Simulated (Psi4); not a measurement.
**B2PLYP/aug-cc-pV5Z (density fitting, density fitting for correlation, sweep point 4) run of AlCl (aluminium monochloride)**

Aim: the vertical ionisation energy of AlCl (aluminium monochloride) at B2PLYP/aug-cc-pV5Z (density fitting, density fitting for correlation, sweep point 4), from 2 runs. 

Program for the calculation: Psi4 1.11.

**Experimental background.**

For the free AlCl molecule, ultraviolet absorption in laser-ablated gas cooled by helium puts the A¹Π(v′=0) ← X¹Σ⁺(v=0) Q branch of Al³⁵Cl, a peak of overlapping lines, at 38237.4877 ± 0.0005 cm⁻¹ [1]. Laser-induced fluorescence in a cryogenic buffer-gas beam used the same Q transitions, at a nominal wavelength of 261.5 nm [2]. A Dunham fit to the absorption data, which cover only the 0–0 and 1–1 bands, gives a minimum-to-minimum energy Tₑ of 38253.22 ± 0.02 cm⁻¹ [1]. The Q-branch peak lies about 16 cm⁻¹ below this, chiefly because the zero-point energy is smaller in the A state.

For the A state, the fit gives harmonic frequencies ωₑ of 452.54 ± 0.05 cm⁻¹ (Al³⁵Cl) and 447.19 ± 0.05 cm⁻¹ (Al³⁷Cl) [1]; anharmonicity puts the fundamentals about 11 cm⁻¹ lower. The rotational constants Bₑ are 0.24535 ± 0.00002 and 0.23958 ± 0.00002 cm⁻¹, respectively [1]. The equilibrium bond length is reported as 2.1220 Å [1], but Bₑ implies a bond about 0.002 Å longer, so the third decimal is doubtful.

For the a³Π₁ state, two experimental Tₑ values quoted from earlier work are 24593.84 and 24855.46 cm⁻¹ [1]. Their difference is close to the zero-point energy of the triplet state, so the higher value may refer to its v=0 level, counted from the ground-state minimum, rather than to its own minimum. The same two experiments give a³Π₁–a³Π₀ splittings of 65.84 and 62.36 cm⁻¹, and a³Π₂–a³Π₁ splittings of 64.16 and 64.29 cm⁻¹ [1]; the spread is thus much larger for the lower interval.

Sources

[1] "Spectroscopy on the $A^1\Pi \leftarrow X^1\Sigma^+$ Transition of Buffer-Gas Cooled AlCl" (2021, arXiv:2105.01211)
[2] "Low Duty Cycle Pulsed UV Technique for Spectroscopy of Aluminum Monochloride" (2024, arXiv:2406.03483)

The runs below aren't set against these values.

**1. The structure to begin with**

AlCl has 2 atoms, charge 0, and is taken as a singlet. SMILES: `[Al][Cl]`. The bond length is the measured one.

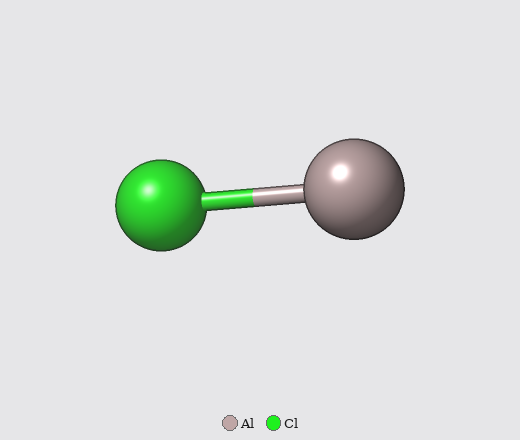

Viewed from a chosen angle; aluminium light grey, chlorine green.

**2. The energy at B2PLYP/aug-cc-pV5Z (density fitting, density fitting for correlation, sweep point 4)**

calc.in

```
memory 1600 MB

molecule molecule1 {
  0 1
  Al     0.00000000     0.00000000     0.00000000
  Cl     0.00000000     0.00000000     4.02533018
  units bohr
  symmetry c1
}

set puream true
set scf_type df
set dft_radial_points 99
set dft_spherical_points 590
set num_frozen_docc 10

energy("b2plyp/aug-cc-pV5Z")
```

Run with:

```
psi4 -n 1 calc.in calc.out
```

calc.out (excerpt; [...] marks lines left out):

```text
[...]
  Running in c1 symmetry.
[...]
  Nuclear repulsion =   54.902328533953948
[...]
  Multiplicity = 1
[...]
  Nalpha       = 15
  Nbeta        = 15
[...]
    Number of basis functions: 262
[...]
   @DF-RKS iter   1:  -702.36375978594833   -4.27337e-01   1.33621e-03 ADIIS/DIIS
[...]
   @DF-RKS iter   6:  -702.39902798591640   -8.23295e-07   8.22389e-07 DIIS
[...]
    Orbital Energies [Eh]
    ---------------------
    Doubly Occupied:
       1A   -102.883318     2A    -57.085860     3A     -9.892704
       4A     -7.529545     5A     -7.528543     6A     -7.528543
       7A     -4.476565     8A     -2.928811     9A     -2.928811
      10A     -2.926673    11A     -0.913791    12A     -0.464955
      13A     -0.384361    14A     -0.384361    15A     -0.284272
[...]
  @DF-RKS Final Energy:  -702.39902798591640
   => Energetics <=
    Nuclear Repulsion Energy =             54.9023285339539484
    One-Electron Energy =               -1082.3516266679143882
    Two-Electron Energy =                 347.4160072334007623
    DFT Exchange-Correlation Energy =     -22.3657370853568551
    Empirical Dispersion Energy =           0.0000000000000000
    VV10 Nonlocal Energy =                  0.0000000000000000
    Total Energy =                       -702.3990279859165184
[...]
 Multipole Moments:
 ------------------------------------------------------------------------------------
     Multipole            Electronic (a.u.)      Nuclear  (a.u.)        Total (a.u.)
 ------------------------------------------------------------------------------------
 L = 1.  Multiply by 2.5417464519 to convert [e a0] to [Debye]
 Dipole X            :         -0.0000000            0.0000000           -0.0000000
 Dipole Y            :          0.0000000            0.0000000            0.0000000
 Dipole Z            :         -0.8893200            0.2658241           -0.6234959
 Magnitude           :                                                    0.6234959
[...]
```

It took 14 s on 1 thread of Intel Xeon 6975P-C (Granite Rapids), shared host; peak memory 1.5 GiB.

**3. The doublet cation, same level**

job.in

```
memory 1600 mb

molecule {
  1 2
  Al     0.00000000     0.00000000     0.00000000
  Cl     0.00000000     0.00000000     4.02533018
  units bohr
  symmetry c1
}

set {
  basis aug-cc-pV5Z
  reference uks
  puream true
  scf_type df
  dft_radial_points 99
  dft_spherical_points 590
  num_frozen_docc 10
  maxiter 150
}

e_tot, wfn = energy('b2plyp', return_wfn=True)
```

Run with:

```
psi4 -i job.in -o job.out -n 1
```

job.out (excerpt; [...] marks lines left out):

```text
[...]
  Running in c1 symmetry.
[...]
  Nuclear repulsion =   54.902328533953948
[...]
  Multiplicity = 2
[...]
  Nalpha       = 15
  Nbeta        = 14
[...]
    Number of basis functions: 262
[...]
   @DF-UKS iter   1:  -702.02276378295983   -8.63414e-02   1.24154e-03 ADIIS/DIIS
[...]
   @DF-UKS iter   9:  -702.06959048632484   -1.36024e-07   1.04662e-07 DIIS
[...]
   @S^2 Observed:                7.557721586E-01
[...]
    Orbital Energies [Eh]
    ---------------------
    Alpha Occupied:
       1A   -103.135139     2A    -57.419858     3A    -10.140782
       4A     -7.782604     5A     -7.775248     6A     -7.775248
       7A     -4.805944     8A     -3.257624     9A     -3.257624
      10A     -3.256417    11A     -1.154107    12A     -0.718973
      13A     -0.610655    14A     -0.610655    15A     -0.581185
    Alpha Virtual:
      16A     -0.267408    17A     -0.267408    18A     -0.173530
      19A     -0.119438    20A     -0.084878    21A     -0.084878
      22A     -0.083188    23A     -0.083188    24A     -0.073709
      25A     -0.059929    26A     -0.059929    27A     -0.056595
[...]
  @DF-UKS Final Energy:  -702.06959048632484
   => Energetics <=
    Nuclear Repulsion Energy =             54.9023285339539484
    One-Electron Energy =               -1074.1970861185477588
    Two-Electron Energy =                 339.4648803438122400
    DFT Exchange-Correlation Energy =     -22.2397132455433031
    Empirical Dispersion Energy =           0.0000000000000000
    VV10 Nonlocal Energy =                  0.0000000000000000
    Total Energy =                       -702.0695904863248415
[...]
 Multipole Moments:
 ------------------------------------------------------------------------------------
     Multipole            Electronic (a.u.)      Nuclear  (a.u.)        Total (a.u.)
 ------------------------------------------------------------------------------------
 L = 1.  Multiply by 2.5417464519 to convert [e a0] to [Debye]
 Dipole X            :          0.0000000            0.0000000            0.0000000
 Dipole Y            :         -0.0000000            0.0000000           -0.0000000
 Dipole Z            :         -2.7564423            0.2658241           -2.4906181
 Magnitude           :                                                    2.4906181
[...]
```

Wall time 23 s (1 thread of Intel Xeon 6975P-C (Granite Rapids), shared host); peak memory 1.5 GiB.

**4. Outcome**

Level: B2PLYP/aug-cc-pV5Z (density fitting, density fitting for correlation, sweep point 4), 10 core orbitals frozen.

```
                                                                quantity          value
                                              singlet AlCl: total energy  -702.48987 Eh
                         singlet AlCl: HOMO energy (SCF part's orbitals)       -7.74 eV
                         singlet AlCl: LUMO energy (SCF part's orbitals)       -0.72 eV
                       singlet AlCl: HOMO–LUMO gap (SCF part's orbitals)        7.02 eV
                                            doublet cation: total energy  -702.15067 Eh
doublet cation: HOMO energy (SCF part's orbitals) (highest over α and β)      -15.81 eV
 doublet cation: LUMO energy (SCF part's orbitals) (lowest over α and β)      -10.21 eV
                                                    doublet cation: ⟨S²⟩          0.756
                      vertical ionisation energy (to the doublet cation)       9.230 eV
```

What this shows: Removing an electron at fixed nuclei costs 9.23 eV (891 kJ/mol). The negative HOMO energy of the first species, 7.74 eV, lies 1.49 eV below that difference.
